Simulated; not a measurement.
# Mg_V in LiMgVO4 (Cmcm), charge −2, part 2 of 2

Wanted: the geometry of Mg_V at charge −2 in LiMgVO4 (Cmcm), and the states that it brings. We take a cell of 56 host atoms with 1 V taken out and 1 Mg put in.

Plane-wave PAW DFT, PBEsol; relaxation and single points of a defect supercell at fixed charge in a uniform background.

So far: The starting structure; Relaxation, PBEsol.

## 2. Relaxation, PBEsol (continued)

Level of this step: plane-wave PAW DFT, PBEsol; relaxation of all atoms of a defect supercell at fixed charge in a uniform background.

Step by step:

| step | energy less that of the first step (eV) | largest force component (eV/Å) |
| --- | --- | --- |
| 1 | 0.0000 | 6.1301 |
| 2 | -2.8375 | 3.3497 |
| 3 | -4.1546 | 0.6660 |
| 4 | -4.1712 | 0.2654 |
| 5 | -4.2673 | 0.1052 |
| 6 | -4.2758 | 0.0511 |
| 7 | -4.2847 | 0.0983 |
| 8 | -4.2956 | 0.1948 |
| 9 | -4.3065 | 0.1876 |
| 10 | -4.3127 | 0.1878 |
| 11 | -4.3266 | 0.1889 |
| 12 | -4.3266 | 0.0815 |
| 13 | -4.3314 | 0.0249 |
| 14 | -4.3318 | 0.0148 |

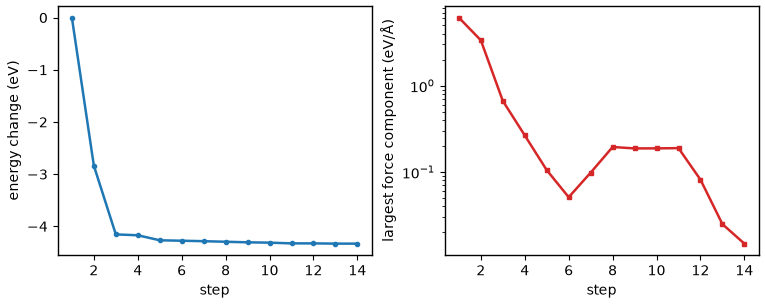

Energy and largest force along the relaxation.

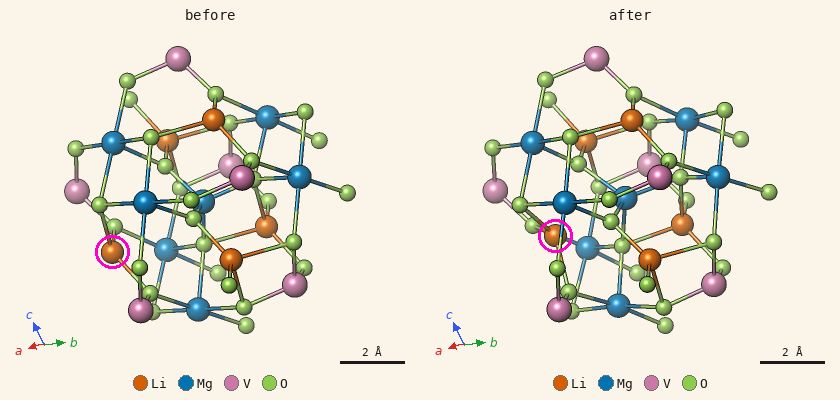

Before and after: the atoms that start within 5 Å of the centre. Li5, which moves most, is ringed if it is among them.

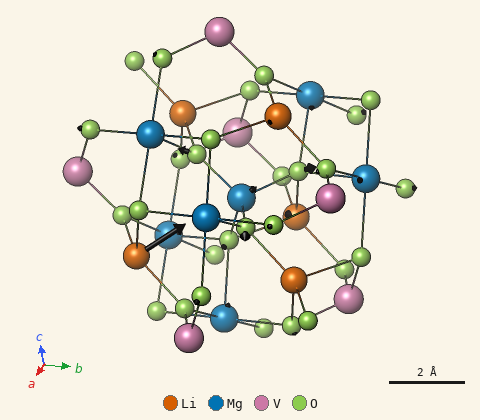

Displacements in the relaxation from the typed sites near the centre, exaggerated, the mean shift taken out; the longest in the cell stands for 0.89 Å.

The atoms that moved most (Å, from the sites as typed, ahead of the random displacement, the mean shift of all atoms taken out):

| atom | dx | dy | dz | length |
| --- | --- | --- | --- | --- |
| Li5 | 0.799 | -0.387 | -0.030 | 0.888 |
| O52 | 0.142 | -0.219 | -0.002 | 0.261 |
| O39 | -0.057 | 0.112 | 0.191 | 0.229 |
| O44 | -0.104 | 0.119 | -0.149 | 0.218 |
| Mg23 | 0.141 | -0.020 | 0.012 | 0.143 |
| Li7 | -0.003 | 0.135 | -0.003 | 0.135 |
| O29 | -0.100 | 0.080 | -0.001 | 0.128 |
| O33 | -0.055 | 0.066 | 0.055 | 0.101 |

The largest force component ends at 0.0148 eV/Å, within the tolerance of 0.02 eV/Å. The energy fell by 4.33 eV, counted from the randomly displaced start.

Neighbours of Mg23 at the end:

| atom | distance (Å) |
| --- | --- |
| O52 | 1.876 |
| O44 | 1.909 |
| O39 | 1.913 |
| O31 | 1.940 |
| Li7 | 2.487 |
| Li5 | 2.505 |
| Li8 | 3.092 |
| Li2 | 3.113 |
| Li3 | 3.122 |

## 3. Single point

Defect states can disperse in a cell of this size, so the energy is taken again at a 2×2×2 shifted mesh, on the relaxed structure. This run also reports how far each state near the gap is spread, and the spin density at the nuclei.

The sampling is now a 2×2×2 shifted mesh.

Input file qm2_M1.point/input.yaml:

```yaml
crystal:
  checkpoint: "../qm2_M1.relax.run"
  host: checkpoint
total_charge: -2
basis:
  ecutwfc: 420
  xc_grid: 2
hamiltonian:
  xc: pbesol
kpoints:
  mp_grid: { grid: [2, 2, 2], shift: [0.5, 0.5, 0.5] }
magnetization:
  spin_polarized: true
  initial_magnetization: 1
  spin_locking: { lock_magnetization: hard }
scf:
  occupations: { method: fermi_dirac, width: 0.01 }
  max_iter: 60
output:
  forces: true
  eigenvalues: true
  charged_corrections:
    epsilon: [3.63, 3.69, 3.6]
    static_epsilon: [12.15, 8.58, 7.38]
    defect_position: [0.697656, 0.552344, 0.447656]
  eigenstates: { localisation: true }
  populations: true
  efg: {}
  band_densities: [{ bands: [v1, v1] }, { bands: [c1, c1] }]
  write_density: true
  write_potential: true
  volumetric_format: npy
checkpoint:
  read: "../qm2_M1.relax.run"
  write: "../qm2_M1.point.run"
  compress: false
  write_wavefunctions: false
  write_every: 100000
```

Command:

```sh
dft run input.yaml --threads 4 --pin off --max-ram 7536MiB --backend cpu --events-out ev --progress --plain --runs-dir out
```

Numbers of over 12 decimals in the logs are rounded to 6 here.

Output:

```text
[...]
crystal.checkpoint: the structure is that of <dir>, a `relax` run, at its step 14: its result, under pbesol at a charge of -2 e; 56 atoms read, 0 with a starting moment; crystal.structure_sha256 for this input is
[...]
Crystal: 56 atoms, lattice volume = 599.453 Å³
Basis set: ecut = 420 eV, 11639 PW (Γ), exchange–correlation on 144×120×144 points (8 copies of the dense FFT grid, shifted against one another)
Bands: 256, of which v1, the nominal top of the filled ones, is band 200 counted from 1 (199 counted from 0)
Symmetry: 1 space group operations
[...]
k-points: 4 of 8 (time reversal used)
[...]
Stability of the state it starts from, as read at its close in the collinear treatment: not read negative (Ritz values of 1 − χ₀K, real part plus size of imaginary part, from 0.87 to 0.93, by its mixing steps under no symmetry); [...]
Starting moments: Σ|m| = 1 μB on 56 of 56 sites; this step starts from the density that it was given
[...]
iter 1 solved again at ethr=4.40e-6 eV; its pass at ethr=3.10e-3 eV (dr2=1.76e-2 eV) is discarded
[...]
SCF iter  13: F=-57018.086835 eV  HF=-57018.086835 eV  |F-HF|=1.96e-9  |Δ(HF+E_count)|=   1.60e-8  Δρ=4.82e-7 (↑3.79e-7 ↓4.82e-7)  dr2=4.09e-9  dr2_m=3.18e-10  M=1.000 μB ∫|m|=1.117 μB  ethr=2.51e-11  ⟨swp⟩=6.0  Hψ=9428  notcnv=0
SCF 1 converged in 13 iterations: F = -57018.086835 eV  dr2 = 4.09e-9
[...]
SCF converged after 13 iterations
[...]
Magnetization: 1.0000 μB (200.0000 up, 199.0000 down)
Absolute magnetization: 1.1180 μB (∫|ρ↑−ρ↓|, with the PAW one-centre terms)
[...]
Per-site moments (μB) at R_I (Å): [(6.643517814285523e-5, 0.780686), (-0.000722905, 0.751957), (-0.000797025, 0.750501), [... 53 left out ...]
Free energy (F): -57018.086835 eV
[...]
Internal energy: -57018.085191 eV  (E = F + TS)
E sigma→0 (E₀):  -57018.086013 eV
Entropy (-TS):   -0.001644 eV (-0.029 meV/atom)
Fermi energy:    6.182784 (↑ 7.053813, ↓ 6.182784) eV
[...]
--- Forces (eV/Å), atoms counted from 1 ---
  atom   1  Li    -0.00454375     0.00538797    -0.00279162
  atom   2  Li     0.00775245    -0.00840519    -0.00155414
  atom   3  Li     0.01718126    -0.00944993     0.00665771
  [... 1 atom left out ...]
  atom   5  Li    -0.01851867    -0.00080066     0.00498051
  [... 1 atom left out ...]
  atom   7  Li    -0.00339050     0.01025135     0.00361557
  atom   8  Li     0.00002445     0.00006675     0.00621310
  [... 14 atoms left out ...]
  atom  23  Mg    -0.00796396    -0.03725260    -0.00278288
  [... 7 atoms left out ...]
  atom  31  O     -0.00058851     0.00126482    -0.00869533
  [... 7 atoms left out ...]
  atom  39  O     -0.03543214     0.03113914    -0.02168283
  [... 4 atoms left out ...]
  atom  44  O      0.02929052     0.00124530     0.00852267
  [... 7 atoms left out ...]
  atom  52  O      0.00365552    -0.00709375     0.00180216
  [... 4 atoms left out ...]
  max |Σ_I F_I| component: 9.02e-6 eV/Å
--- PAW observables at the nuclei: V_zz in 10²¹ V/m², potentials from the cell's mean, atoms counted from 1 ---
  [... 2 lines on atoms farther from the defect left out ...]
  atom   2  Li V_zz =    -0.295347   η = 0.2692   by run symmetry: allowed
            electrostatic potential = -169.330626 V   contact ρ = 93.109316 e/Å³   contact ρ_s (e/Å³): all electrons -0.011428, valence -0.011347
  atom   3  Li V_zz =    -0.280150   η = 0.3085   by run symmetry: allowed
[...]
atom   5  Li V_zz =    +0.193136   η = 0.4007   by run symmetry: allowed
[...]
atom   7  Li V_zz =    -0.124191   η = 0.1847   by run symmetry: allowed
[...]
atom   8  Li V_zz =    -0.170926   η = 0.2454   by run symmetry: allowed
[...]
atom  23  Mg V_zz =    -1.478739   η = 0.6628   by run symmetry: allowed
[...]
atom  31  O  V_zz =    -0.724230   η = 0.2949   by run symmetry: allowed
[...]
atom  39  O  V_zz =   +11.121582   η = 0.0891   by run symmetry: allowed
[...]
atom  44  O  V_zz =   +10.019706   η = 0.0831   by run symmetry: allowed
[...]
atom  52  O  V_zz =    -1.149029   η = 0.8457   by run symmetry: allowed
[...]
F Makov-Payne    = n/a  (the rows are of the electrons' constant alone; dft place-levels tells what screens the charge)
[...]
--- Band table (eV; the first three rows and the last of 8) ---
[...]
[... further k-points left out ...]
--- Löwdin populations: 56 sites ---
  site symbol       q [e]    m [muB]
     0     Li      2.2978    -0.0000
     1     Li      2.3011    -0.0021
     2     Li      2.3008    -0.0023
  [... 1 atom left out ...]
     4     Li      2.3105    -0.0038
  [... 1 atom left out ...]
     6     Li      2.3113    -0.0004
     7     Li      2.3026    -0.0021
  [... 14 atoms left out ...]
    22     Mg      8.4338    -0.0054
  [... 7 atoms left out ...]
    30      O      7.3434     0.0466
  [... 7 atoms left out ...]
    38      O      7.0963     0.4526
  [... 4 atoms left out ...]
    43      O      7.1249     0.4074
  [... 7 atoms left out ...]
    51      O      7.3715     0.0178
  [... 4 atoms left out ...]
  spilling = 0.006046 (of n_electrons = 399.000000)
--- Band densities, each state counted as filled ---
  window                                       electrons  max residual (eV)  cut levels
  bands: [v1, v1]                    1.000000 + 1.000000             3.5e-6           0
  bands: [c1, c1]                    1.000000 + 1.000000             1.0e-4           0
```

It took 2.2 min on 4 threads of Arm Neoverse V1, shared host; peak memory 3.4 GiB; 8.4 min of CPU time.

Under PBEsol at a 2×2×2 shifted mesh the largest force component on this structure is 0.04 eV/Å.

States next to the filling edge at the first k-point, on the run's own zero (eigenstates.tsv). The participation number counts the atoms that a state is spread over, of 56; bands count from 0.

| spin | band | energy (eV) | occupation | participation | largest share on | share |
| --- | --- | --- | --- | --- | --- | --- |
| down | 193 | 5.373 | 1.00 | 5.8 | O31 | 0.33 |
| down | 194 | 5.396 | 1.00 | 6.5 | O31 | 0.25 |
| down | 195 | 5.516 | 1.00 | 4.1 | O52 | 0.35 |
| down | 196 | 5.583 | 1.00 | 3.8 | O39 | 0.37 |
| down | 197 | 5.686 | 1.00 | 4.7 | O52 | 0.38 |
| down | 198 | 6.154 | 0.95 | 4.1 | O44 | 0.40 |
| down | 199 | 6.219 | 0.03 | 3.8 | O39 | 0.42 |
| down | 200 | 8.462 | 0.00 | 11.2 | V20 | 0.17 |
| down | 201 | 8.588 | 0.00 | 11.3 | V24 | 0.15 |
| down | 202 | 8.602 | 0.00 | 9.8 | V24 | 0.23 |
| down | 203 | 8.626 | 0.00 | 9.4 | V19 | 0.20 |
| up | 194 | 5.241 | 1.00 | 6.5 | O44 | 0.26 |
| up | 195 | 5.318 | 1.00 | 5.5 | O44 | 0.29 |
| up | 196 | 5.399 | 1.00 | 6.3 | O31 | 0.28 |
| up | 197 | 5.439 | 1.00 | 4.5 | O31 | 0.35 |
| up | 198 | 5.604 | 1.00 | 3.7 | O31 | 0.49 |
| up | 199 | 5.626 | 1.00 | 3.2 | O52 | 0.54 |
| up | 200 | 8.463 | 0.00 | 11.1 | V20 | 0.16 |
| up | 201 | 8.584 | 0.00 | 11.3 | V24 | 0.15 |
| up | 202 | 8.601 | 0.00 | 9.7 | V24 | 0.24 |
| up | 203 | 8.626 | 0.00 | 9.5 | V19 | 0.19 |
| up | 204 | 8.643 | 0.00 | 7.5 | V17 | 0.27 |

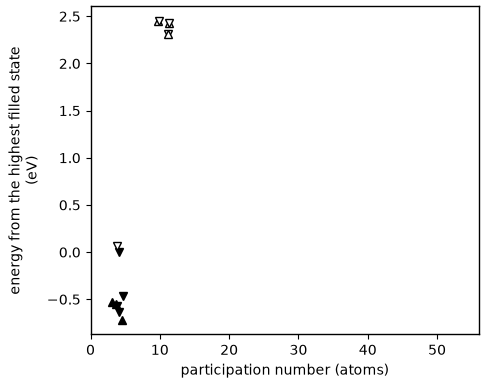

States next to the filling edge at the first k-point: energy against spread. Filled marks are occupied, open marks empty; triangles up and down are the spins.

Under PBEsol at the first k-point of a 2×2×2 shifted mesh, the highest filled state is spin down, spread over 4 of 56 atoms, and the lowest empty one, 0.07 eV above it, is spin down, spread over 4 of 56 atoms.

Valence electrons by atom (Löwdin), nearest atoms first, with the excess over far atoms of the same element, which can also hold differences between inequivalent host sites (the log counts sites from 0):

| atom | distance from the centre (Å) | electrons | excess |
| --- | --- | --- | --- |
| Mg23 | 0.15 | 8.434 | 0.023 |
| O31 | 1.83 | 7.343 | 0.501 |
| O44 | 1.88 | 7.125 | 0.282 |
| O39 | 1.90 | 7.096 | 0.254 |
| O52 | 2.00 | 7.372 | 0.529 |
| Li5 | 2.37 | 2.311 | 0.014 |
| Li7 | 2.50 | 2.311 | 0.015 |
| Li2 | 3.10 | 2.301 | 0.004 |

The largest moments in the atoms' spheres: O39 0.34, O44 0.31, O31 0.04, O27 0.03, O53 0.02, O56 0.02 μB.

Isotropic hyperfine couplings from the contact spin densities (Fermi contact term with core polarisation, no dipolar part), the largest:

| atom | isotope | distance from the centre (Å) | contact spin density (e/Å³) | A (MHz) |
| --- | --- | --- | --- | --- |
| O39 | 17O | 1.90 | 0.122 | -10.9 |
| O44 | 17O | 1.88 | 0.114 | -10.2 |
| Mg23 | 25Mg | 0.15 | -0.109 | 4.4 |
| Li3 | 7Li | 3.13 | -0.0125 | -3.2 |
| Li2 | 7Li | 3.10 | -0.0114 | -2.9 |
| Li5 | 7Li | 2.37 | -0.0104 | -2.7 |
| Mg10 | 25Mg | 3.42 | -0.0598 | 2.4 |
| O56 | 17O | 3.36 | 0.0263 | -2.4 |
| O53 | 17O | 3.41 | 0.0253 | -2.3 |
| O27 | 17O | 3.43 | 0.0237 | -2.1 |

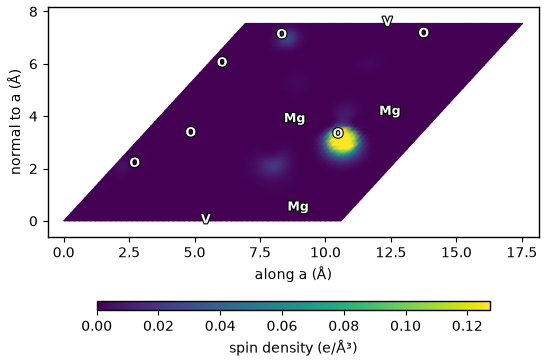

Spin density in the ac plane at fractional y = 0.552, through the centre, with atoms of Mg and V and O within 0.45 Å of it.

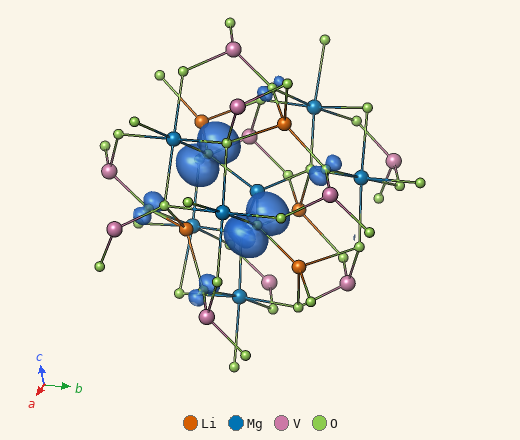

Surface of spin density = 0.027 e/Å³, which holds about 70 % of the integral of its size. Atoms within 5.5 Å of the centre are drawn.

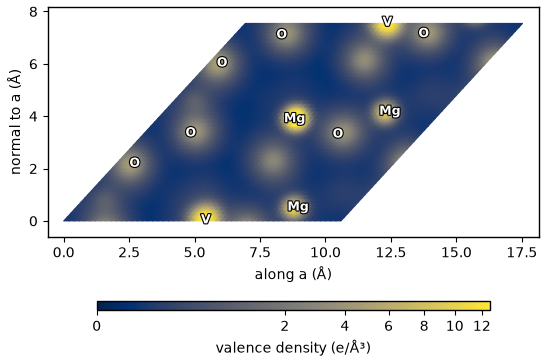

Valence density in the ac plane at fractional y = 0.552, through the centre, with atoms of Mg and V and O within 0.45 Å of it. It is the smooth field of the valence electrons, not physical close to the nuclei. The colour scale is stretched toward low values.

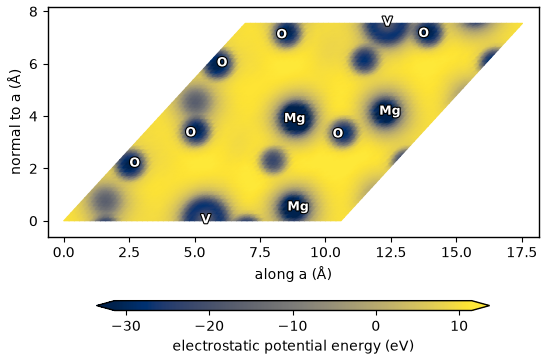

Electrostatic potential energy in the ac plane at fractional y = 0.552, through the centre, with atoms of Mg and V and O within 0.45 Å of it. With pseudopotentials it is smooth inside the atoms' cores, unlike the true potential.

From the caveats of place-levels on the PBEsol run of this state at a 2×2×2 shifted mesh, each cut to its opening words:

- charge −2 (1 μB): it parts from the run at its places by a charge that spreads by about 1.8 Å along one vector (1.3 Å or more is wide), by its potential at epsilon [3.63, 3.69, [...]
- charge −2 (1 μB): its alignment with the host at atomic sites is doubtful: the mean over the far sites moves by -0.0852 eV from their farther parts to their nearer, more than [...]
- charge −2 (1 μB): its displacements don't fall off away from the defect: farther atoms stand 0.051 Å off the host's places

## 4. What came out

```
charge                                                                 : −2
total moment                                                           : 1.00 μB, locked in the input
energy gained in the first finished relaxation of this state as set up : 4.33 eV, from the randomly displaced start
largest displacement from the ideal sites                              : 0.89 Å
neighbours of Mg23                                                     : O 1.88, O 1.91, O 1.91, O 1.94, Li 2.49, Li 2.50 Å
correction by place-levels, image charge and alignment (PBEsol)        : 1.36 eV
move of Mg23 off its site                                              : 0.14 Å
highest filled state at the first k-point                              : spin down, spread over 4 of 56 atoms
lowest empty state at the first k-point                                : 0.07 eV above it, spin down, spread over 4 of 56 atoms
largest moment in an atom's sphere                                     : 0.34 μB on O39
largest contact hyperfine coupling                                     : -10.9 MHz (17O, O39)
```

In words: At charge −2 the cell relaxes by 4.33 eV from its start (a figure that depends in part on that start) in its first finished relaxation; after the last one (PBEsol) atoms stand up to 0.89 Å from the ideal sites; at the first k-point the highest filled state is spread over 4 of 56 atoms and the lowest empty one lies 0.07 eV above it. place-levels (PBEsol) holds charge −2 at 1 μB, and puts (−1/−2) at 1.63 eV and (−2/−3) at 2.34 eV above the valence top, with a gap of 3.41 eV. The energy fell by 4.332 eV from the randomly displaced start; against the sites as typed, Li5 ends farthest off, by 0.89 Å, once the mean shift is taken out. Against a neutral run at the same places, place-levels reads the difference in charge as wide (1.78 Å where it is widest against the cell, wide from 1.30 Å); the carrier so read can be that of either run. What this leaves open: the images are only 8.4 Å apart; PBEsol makes the gap too small and tends to spread out bound carriers.

[Logs are printed without paths, hosts, clocks, repeated set-up lines and the standing remarks that a program may print on its own settings, such as how far it seeks lower states.]

[Hosts, paths, dates, database ids (printed as entryN), source tags and the programs' standing remarks are cut or masked in the printed files.]

[A defect's name tells the site on which it was built; relaxed atoms can leave that site.]

[For some hosts the program warned that the k-mesh of the response run may be too coarse for force constants and the static dielectric constant; such warnings are not shown here.]
